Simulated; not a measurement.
## Charge state −1 of N_i (4-fold void) in GaN (F-43m)

One charge state (−1) of a self-interstitial in GaN (F-43m), run in a cell of 54 host atoms with 1 N put in.

Main program and level: unnamed code; plane-wave PAW DFT, r2SCAN and HSE06; relaxation and single points of a defect supercell at fixed charge in a uniform background.

### Step 1. Starting point

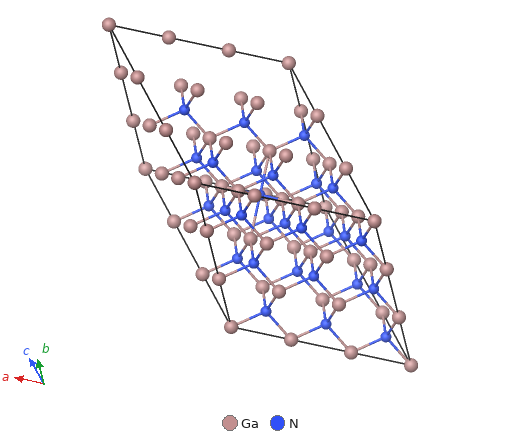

The starting structure, seen from a free direction (gallium pink, nitrogen blue). Bonds to atoms that aren't drawn are left out. Some periodic images of atoms are drawn too.

The cell holds 55 atoms: 27 Ga and 28 N. Its edges and angles: a = 9.542 Å, b = 9.542 Å, c = 9.542 Å, α = 60.0°, β = 60.0°, γ = 60.0°. It derives from GaN (space group F-43m). Nearest the centre at fractional (0.167, 0.833, 0.833): N55 at 0.00 Å, N14 at 1.95 Å, N6 at 1.95 Å, N36 at 1.95 Å, N18 at 1.95 Å, Ga35 at 2.25 Å, Ga23 at 2.25 Å, Ga13 at 2.25 Å. The cell carries charge −1.

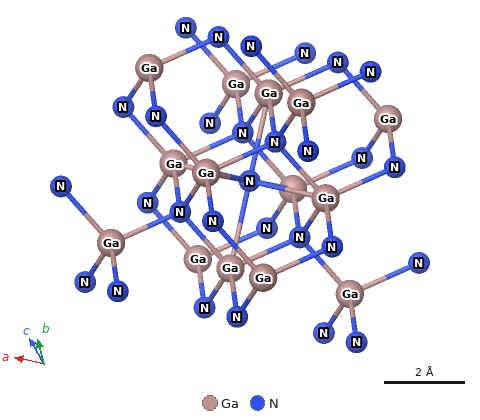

The atoms within 5 Å of the centre.

Structure file:

```xyz
55
Lattice="0.0000 6.7473 6.7473 6.7473 0.0000 6.7473 6.7473 6.7473 0.0000" Properties=species:S:1:pos:R:3 pbc="T T T"
Ga    0.0000    0.0000    0.0000
N     1.1245    1.1245    1.1245
Ga    2.2491    2.2491    0.0000
N     3.3736    3.3736    1.1245
Ga    4.4982    4.4982    0.0000
N     5.6227    5.6227    1.1245
Ga    2.2491    0.0000    2.2491
N     3.3736    1.1245    3.3736
Ga    4.4981    2.2491    2.2491
N     5.6228    3.3736    3.3736
Ga    6.7473    4.4982    2.2491
N     7.8719    5.6227    3.3736
Ga    4.4982    0.0000    4.4982
N     5.6227    1.1245    5.6227
Ga    6.7473    2.2491    4.4982
N     7.8719    3.3736    5.6227
Ga    8.9964    4.4982    4.4982
N    10.1209    5.6227    5.6227
Ga    0.0000    2.2491    2.2491
N     1.1245    3.3736    3.3736
Ga    2.2491    4.4981    2.2491
N     3.3736    5.6228    3.3736
Ga    4.4982    6.7473    2.2491
N     5.6227    7.8719    3.3736
Ga    2.2491    2.2491    4.4981
N     3.3736    3.3736    5.6228
Ga    4.4981    4.4981    4.4981
N     5.6228    5.6228    5.6228
Ga    6.7473    6.7473    4.4981
N     7.8719    7.8719    5.6228
Ga    4.4982    2.2491    6.7473
N     5.6227    3.3736    7.8719
Ga    6.7473    4.4981    6.7473
N     7.8719    5.6228    7.8719
Ga    8.9964    6.7473    6.7473
N    10.1209    7.8719    7.8719
Ga    0.0000    4.4982    4.4982
N     1.1245    5.6227    5.6227
Ga    2.2491    6.7473    4.4982
N     3.3736    7.8719    5.6227
Ga    4.4982    8.9964    4.4982
N     5.6227   10.1209    5.6227
Ga    2.2491    4.4982    6.7473
N     3.3736    5.6227    7.8719
Ga    4.4981    6.7473    6.7473
N     5.6228    7.8719    7.8719
Ga    6.7473    8.9964    6.7473
N     7.8719   10.1209    7.8719
Ga    4.4982    4.4982    8.9964
N     5.6227    5.6227   10.1209
Ga    6.7473    6.7473    8.9964
N     7.8719    7.8719   10.1209
Ga    8.9964    8.9964    8.9964
N    10.1209   10.1209   10.1209
N    11.2454    6.7473    6.7473
```

Known beforehand: the electronic dielectric constant, 6.00, and the static one, 10.56, computed on the host (DFPT, PBEsol).

The cell's shortest repeat is 9.5 Å.

Spin is on, and the cell's moment is fixed at 2 μB.

### Step 2. Relaxing the atoms, r2SCAN

Each atom starts 0.05 Å or so off its site in a random direction: a symmetric start keeps its symmetry, and would miss off-centre moves and Jahn–Teller distortions. Forces are taken on a 2×2×2 shifted mesh. The cell holds 1 electron more than the neutral one, with a uniform background that keeps it neutral on the whole. The moment is locked at 2 μB to get this spin state; other moments, where tried, are runs of their own.

The input, qm1_M2.relax/input.yaml:

```yaml
crystal:
  lattice:
    - [0.0, 2.24909695, 2.24909695]
    - [2.24909695, 0.0, 2.24909695]
    - [2.24909695, 2.24909695, 0.0]
  atoms:
    - { symbol: Ga, position: [0.0, 0.0, 0.0] }
    - { symbol: "N", position: [0.25, 0.25, 0.25] }
  supercell: [3, 3, 3]
  defects:
    - { interstitial: { symbol: "N", position: [0.166667, 0.833333, 0.833333] } }
total_charge: -1
basis:
  ecutwfc: 500
  xc_grid: 2
hamiltonian:
  xc: r2scan
  pseudopotentials: { kind: paw, paw: { folder: soft_1 } }
kpoints:
  mp_grid: { grid: [2, 2, 2], shift: [0.5, 0.5, 0.5] }
magnetization:
  spin_polarized: true
  initial_magnetization: 2
  spin_locking: { lock_magnetization: hard }
scf:
  occupations: { method: fixed }
  max_iter: 60
output:
  forces: true
  charged_corrections:
    epsilon: 6.0
    static_epsilon: 10.56
    defect_position: [0.166667, 0.833333, 0.833333]
relax:
  f_tol: 0.02
  max_steps: 60
  random_displacement: { amplitude: 0.05, seed: 8180 }
checkpoint:
  write: "../qm1_M2.relax.run"
  compress: false
  write_wavefunctions: true
  write_every: 100000
```

The run is started by

```
> dft run input.yaml --threads 32 --pin off --max-ram 84787MiB --backend cuda --events-out ev --progress --plain --runs-dir out --max-vram 78GiB
```

Numbers of over 12 decimals in the logs are rounded to 6 here.

Log:

```text
[... repeated set-up lines and file paths are left out, and long positions are rounded to six places ...]
Warning: This run holds its total moment fixed (magnetization.spin_locking.lock_magnetization: hard) and mixes its density by anderson or broyden (scf.mixing.algorithm, typed or taken by auto). [...]
Engine: dft, aarch64-unknown-linux-gnu
Pseudopotentials: kind: paw
Pseudopotential: Ga, paw, valence charge 13, recommended cutoff 500 eV (meta_gga), soft_1/Ga.paw
Pseudopotential: N, paw, valence charge 5, recommended cutoff 500 eV (meta_gga), soft_1/N.paw
Functional definition: r2SCAN
  parameter k0 = 0.174
  parameter k1 = 0.065
  parameter a1 = 4.9479
  exchange = r2scan_x(k0 = k0, k1 = k1, a1 = a1)
  correlation = r2scan_c
[...]
Crystal: 55 atoms, lattice volume = 614.353 Å³
Basis set: ecut = 500 eV, 15593 PW (Γ), exchange–correlation on 144×144×144 points (8 copies of the dense FFT grid, shifted against one another)
Bands: 302, of which v1, the nominal top of the filled ones, is band 246 counted from 1 (245 counted from 0)
Symmetry: 1 space group operations
k-points: 4 of 8 (time reversal used)
Non-local potential: Ga, projectors of the file, l = 0: 2, l = 1: 2, l = 2: 3, l = 3: 1
Non-local potential: N, projectors of the file, l = 0: 2, l = 1: 2, l = 2: 1
PAW form: soft (Blöchl's): semilocal exchange-correlation on the pseudo side does not see the compensation charge
PAW frozen core: Ga, regenerated for the run's functional (the file was generated under x = pbe(κ = 0.804, μ = 0.219515), c = pbe(β = 0.066725))
PAW frozen core: N, regenerated for the run's functional (the file was generated under x = pbe(κ = 0.804, μ = 0.219515), c = pbe(β = 0.066725))
PAW one-centre angular grid: Ga, 590 points (default); XC on 160 Gauss nodes
PAW one-centre angular grid: N, 302 points (default); XC on 160 Gauss nodes
Initial density: superposition of atomic densities (chi_scale 0.1, normalization cell, long waves kept (reshape's long-wave potential 0.21 eV rms))
Starting moments: Σ|m| = 2 μB on 55 of 55 sites
Initial wavefunctions: pseudopotential atomic-orbital guess
[...]
Functional: x = r2scan, c = r2scan; τ floored in thin density (d = 2e-4 eV/Å³)
SCF iter   1: F=—  HF=-113132.914884 eV  |Δ(HF+E_count)|=         —  Δρ=5.87e-2 (↑5.39e-2 ↓5.87e-2)  dr2=6.54e1  dr2_τ=2.03e0  dr2_m=6.68e-1  M=2.000 μB ∫|m|=2.038 μB  Hψ=6387
preconditioner: auto → Resta (q_TF=auto, 2.629 Å⁻¹)  ε∞=4.6  [insulator: Δε(μ)=0.079 eV  Ē_g=17.605 eV  n_scr=168 (ndim 8)  ℏωp=33.2 eV  f_vac=0.000  ε∞_Penn≈4.6]
spin=Collinear: Resta preconditioning applied to the charge; magnetization (m = ρ↑ − ρ↓) channel mixes plain (no charge-response kernel on spin).
SCF iter   2: F=—  HF=-113123.537520 eV  |Δ(HF+E_count)|=    9.38e0  Δρ=3.65e-2 (↑3.65e-2 ↓3.46e-2)  dr2=2.28e1  dr2_τ=1.32e-1  dr2_m=9.54e-2  M=2.000 μB ∫|m|=2.514 μB  Hψ=4644  κ⁻¹=1.0e0(r=1)
[...]
SCF iter  12: F=-113122.472342 eV  HF=-113122.472335 eV  |Δ(HF+E_count)|=   3.98e-5  Δρ=1.82e-5 (↑1.82e-5 ↓1.75e-5)  dr2=2.88e-6  dr2_τ=2.97e-8  dr2_m=2.01e-8  M=2.000 μB ∫|m|=2.701 μB  Hψ=6385
SCF 1 converged in 12 iterations: F = -113122.472342 eV  dr2 = 2.88e-6
  greatest PAW one-centre occupation: 0.995 electrons in one spin orbital (limit 2), on the Ga atom at site 30 (counted from 0), in its partial waves of l = 2
relax step   1: F+E_penalty+E_count = -113122.47234238 eV  Δ(F+E_penalty+E_count) = +0.000e0 eV  max|allowed force component| = 3.679e0 eV/Å  Δτ_max = 0.0000 Å  (12 SCF iters, dr2 threshold 1.00e-5 eV, accepted)
[... the SCF cycles and remarks between the steps are left out from here to the last step ...]
relax step   2: F+E_penalty+E_count = -113125.38994457 eV  Δ(F+E_penalty+E_count) = -2.918e0 eV  max|allowed force component| = 2.195e0 eV/Å  Δτ_max = 0.1451 Å  (8 SCF iters, dr2 threshold 1.00e-4 eV, accepted)
relax step   4: F+E_penalty+E_count = -113126.65067494 eV  Δ(F+E_penalty+E_count) = -2.924e-1 eV  max|allowed force component| = 6.639e-1 eV/Å  Δτ_max = 0.0985 Å  (7 SCF iters, dr2 threshold 1.00e-4 eV, accepted)
relax step   6: F+E_penalty+E_count = -113127.15901713 eV  Δ(F+E_penalty+E_count) = -1.792e-1 eV  max|allowed force component| = 4.458e-1 eV/Å  Δτ_max = 0.1962 Å  (7 SCF iters, dr2 threshold 1.00e-4 eV, accepted)
relax step   8: F+E_penalty+E_count = -113127.26924203 eV  Δ(F+E_penalty+E_count) = -1.855e-2 eV  max|allowed force component| = 1.198e-1 eV/Å  Δτ_max = 0.0779 Å  (8 SCF iters, dr2 threshold 1.56e-6 eV, accepted)
relax step  10: F+E_penalty+E_count = -113127.48937236 eV  Δ(F+E_penalty+E_count) = -1.608e-1 eV  max|allowed force component| = 5.566e-1 eV/Å  Δτ_max = 0.1952 Å  (8 SCF iters, dr2 threshold 7.31e-5 eV, accepted)
relax step  12: F+E_penalty+E_count = -113127.85617520 eV  Δ(F+E_penalty+E_count) = -1.523e-1 eV  max|allowed force component| = 9.352e-1 eV/Å  Δτ_max = 0.1922 Å  (8 SCF iters, dr2 threshold 1.00e-4 eV, accepted)
relax step  14: F+E_penalty+E_count = -113127.99380745 eV  Δ(F+E_penalty+E_count) = +1.295e-1 eV  max|allowed force component| = 1.290e0 eV/Å  Δτ_max = 0.1954 Å  (8 SCF iters, dr2 threshold 1.00e-4 eV, rejected (line search))
relax step  16: F+E_penalty+E_count = -113128.27875905 eV  Δ(F+E_penalty+E_count) = -7.001e-3 eV  max|allowed force component| = 3.577e-1 eV/Å  Δτ_max = 0.0383 Å  (6 SCF iters, dr2 threshold 8.29e-5 eV, accepted)
relax step  18: F+E_penalty+E_count = -113128.28400618 eV  Δ(F+E_penalty+E_count) = -4.520e-6 eV  max|allowed force component| = 3.078e-2 eV/Å  Δτ_max = 0.0000 Å  (5 SCF iters, accepted)
[...]
relax step  20: F+E_penalty+E_count = -113128.28441496 eV  Δ(F+E_penalty+E_count) = -1.227e-4 eV  max|allowed force component| = 1.498e-2 eV/Å  Δτ_max = 0.0038 Å  (7 SCF iters, accepted)
[...]
SCF iter   2: F=-113128.284415 eV  HF=-113128.284415 eV  |Δ(HF+E_count)|=   1.94e-9  Δρ=1.61e-6 (↑1.61e-6 ↓1.59e-6)  dr2=4.51e-8  dr2_τ=2.34e-10  dr2_m=3.73e-11  M=2.000 μB ∫|m|=2.289 μB  Hψ=4421
SCF 21 converged in 2 iterations: F = -113128.284415 eV  dr2 = 4.51e-8
[...]
NSCF: frozen V_eff on 4 k-points
the band table was solved once a step of the walk had ended and its energy, with any forces and stress, was formed, with the checks that follow a solve (7764 applications of the Hamiltonian). They found nothing against the state; [...]
SCF converged after 2 iterations
Stability not checked: this state was not tested for a lower state beside it, because the mixer in use, unlike msr1, does not test its closes by its own steps (another_mixer; see scf.mixing.algorithm and scf.lower_state_search)
Magnetization: 2.0000 μB (247.0000 up, 245.0000 down)
Absolute magnetization: 2.2932 μB (∫|ρ↑−ρ↓|, with the PAW one-centre terms)
Spin contamination: 0.0154 ħ² per cell (⟨S²⟩ above its minimum at these occupations)
Per-site moments (μB) at R_I (Å): [(0.00552607, 0.796614), (0.00755893, 0.771756), (0.000201275, 0.771756), [... 6 left out ...]
Free energy (F): -113128.284415 eV
Harris-Foulkes:  -113128.284415 eV  (|F-HF|=5.82e-10)
Internal energy: -113128.284415 eV  (E = F + TS)
E sigma→0 (E₀):  -113128.284415 eV
Fermi energy:    10.697441 (↑ 10.388309, ↓ 10.697441) eV
--- Per-component energies (eV) ---
  E_band       = -324.628018
  E_kinetic    = 6651.948114
  E_local      = -38179.314379  (includes V_loc(G=0)·N_el)
  E_nonlocal   = -1388.738585
  E_hartree    = 24249.596277
  E_xc         = -3201.134154
  E_vxc        = -3884.193251  (∫ρ·V_xc dr)
  E_paw        = -57953.199361  (= ΣΔE_a)
  E_vpaw       = -12235.622320  (= ΣTr[D̂ρ^β])
  E_aug_tail   = 0.000602  (compensation charges beyond the density's cutoff)
  E_vtau       = 212.099074  (kinetic-family band-sum trace: ∫τ·v_τ [+ j·A + Jᵃ·Aᵃ] dr)
  E_ewald      = -43288.982350
  E_core_change = -18.460579  (= ΣΔE_core)
  E_smearing   = -0.000000  (= −TS)
  E_closure    = 0.000000  (closes the sum)
  E_deformation_potential = -18.265314  (in the stress; not in F)
  Σ components = -113128.284415   (vs F -113128.284415, Δ=0.00e0)
--- Forces (eV/Å), atoms counted from 1 ---
  atom   1  Ga     0.00241511    -0.00092159     0.00088735
  atom   2  N     -0.00016893     0.00138972     0.00192012
  [... 2 atoms left out ...]
  atom   5  Ga    -0.00086735    -0.00086039     0.00058377
  atom   6  N     -0.00245561    -0.00058735    -0.00020445
  [... 49 more lines of this table ...]
  max |Σ_I F_I| component: 3.48e-3 eV/Å
--- Charged-cell corrections in eV (Makov–Payne, q = -1.000 e, ε = 10.560) ---
  F (periodic)     = -113128.284415  (uncorrected; the corrections below are reported, never added to it)
  E_corr1          = +0.231646  (monopole, q²α_M/2εL)
  F Makov-Payne    = -113128.052769  (F + E_corr1; no measured alignment; for a localised charge, not one spread in a band: unchecked)
  no potential alignment in this run, which stands beside a crystal: run the host's input off dft write-host-input, and read the two finished runs by dft place-levels (neither reads a slab, a wire or a sheet, whose cell leaves a vacuum)
--- Band table (eV; the first three rows and the last of 8) ---
  k-point 0 ↑: bands = ["-7.7009", "-7.0127", "-6.6727", "-6.5289", "-6.5232", "-6.4624", "-6.4219", "-6.4197", "-6.3684", "-6.3642", [... rest cut ...]
  k-point 1 ↑: bands = ["-7.6518", "-6.9684", "-6.7880", "-6.6734", "-6.5980", "-6.4814", "-6.3761", "-6.3544", "-6.3326", "-6.2817", [... rest cut ...]
--- Relaxed structure (20 steps of the walk, 19 accepted, 0 SCFs on fresh bases) ---
  F+E_penalty+E_count = -113128.28441496 eV   max|allowed force component| = 1.498e-2 eV/Å
  atoms:
    - { symbol: Ga, position: [0.001779, 0.001613, 0.002738] }
    - { symbol: N, position: [0.063567, 0.099366, 0.100515] }
    [... 2 atoms left out ...]
    - { symbol: Ga, position: [-0.002217, -0.003049, 0.666957] }
    - { symbol: N, position: [0.074375, 0.088675, 0.741527] }
  [... 49 more lines of this table ...]
```

Elapsed: 28 s, on 1 × NVIDIA GB200 with 32 threads of Arm Neoverse V2, shared host; peak memory 3.5 GiB; 2.6 min of CPU time.

Step by step:

```tsv
step	energy less that of the first step (eV)	largest force component (eV/Å)
1	0.0000	3.6789
2	-2.9176	2.1954
3	-3.8859	1.2299
4	-4.1783	0.6639
5	-4.5075	0.5968
6	-4.6867	0.4458
7	-4.7784	0.1326
8	-4.7969	0.1198
9	-4.8563	0.2994
10	-5.0170	0.5566
11	-5.2315	0.4820
12	-5.3838	0.9352
13	-5.6510	0.7473
14	-5.5215	1.2899
15	-5.7994	0.4638
16	-5.8064	0.3577
17	-5.8117	0.0292
18	-5.8117	0.0308
19	-5.8120	0.0225
20	-5.8121	0.0150
```

Relaxation step 14 was tried and not accepted.

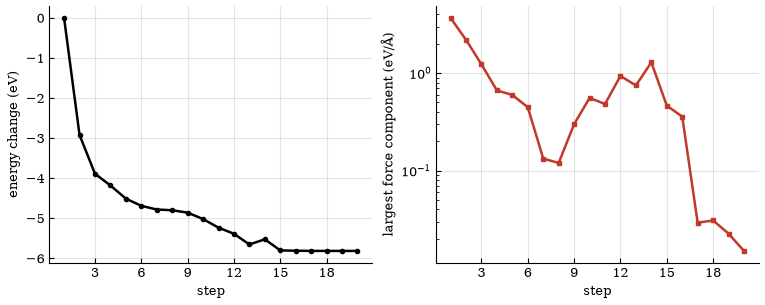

Energy and largest force along the relaxation.

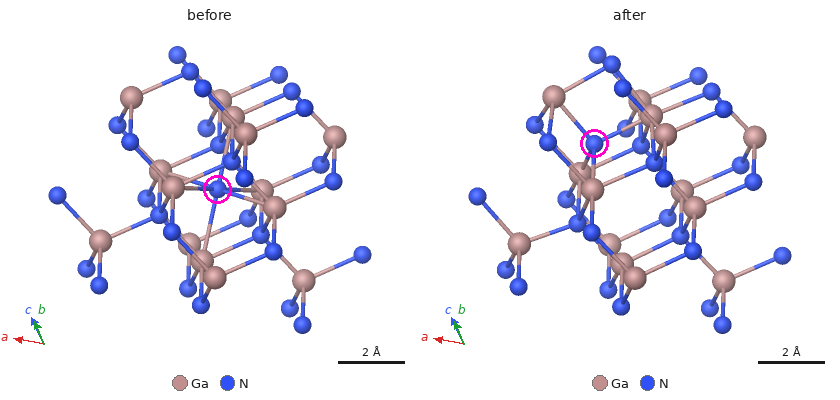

Before and after: the atoms that start within 5 Å of the centre. N55, which moves most, is ringed if it is among them.

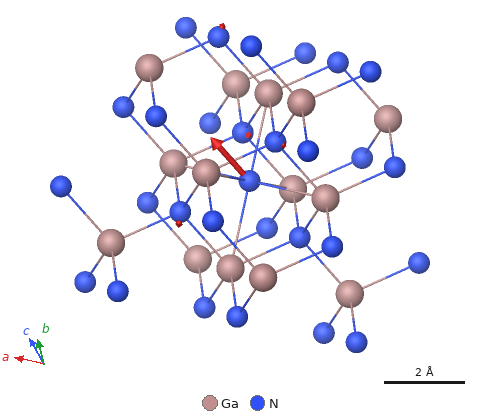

Displacements in the relaxation from the typed sites near the centre, scaled, the mean shift taken out; the longest in the cell stands for 1.92 Å.

The atoms that moved most (Å, from the sites as typed, ahead of the random displacement, the mean shift of all atoms taken out):

```tsv
atom	dx	dy	dz	length
N55	1.103	1.108	1.110	1.917
N36	-0.267	-0.021	-0.021	0.269
N2	0.226	-0.021	-0.022	0.228
N6	-0.020	-0.122	-0.021	0.125
N14	-0.019	-0.021	-0.121	0.125
Ga35	-0.095	-0.035	-0.035	0.107
Ga23	-0.074	0.025	-0.066	0.103
Ga31	-0.073	-0.067	0.025	0.103
```

The largest force component ends at 0.0150 eV/Å, within the tolerance of 0.02 eV/Å. The energy fell by 5.81 eV, counted from the randomly displaced start.

Neighbours of N55 at the end:

```tsv
atom	distance (Å)
Ga19	1.924
Ga23	1.926
Ga31	1.927
Ga1	1.931
N24	2.347
N32	2.349
N6	2.354
N14	2.356
```

[end of part 1 of 2]

[Logs are printed without paths, hosts, clocks, repeated set-up lines and the standing remarks that a program may print on its own settings, such as how far it seeks lower states.]

[Hosts, paths, dates, database ids (printed as entryN), source tags and the programs' standing remarks are cut or masked in the printed files.]

[A defect's name tells the site on which it was built; relaxed atoms can leave that site.]

[For some hosts the program warned that the k-mesh of the response run may be too coarse for force constants and the static dielectric constant; such warnings are not shown here.]
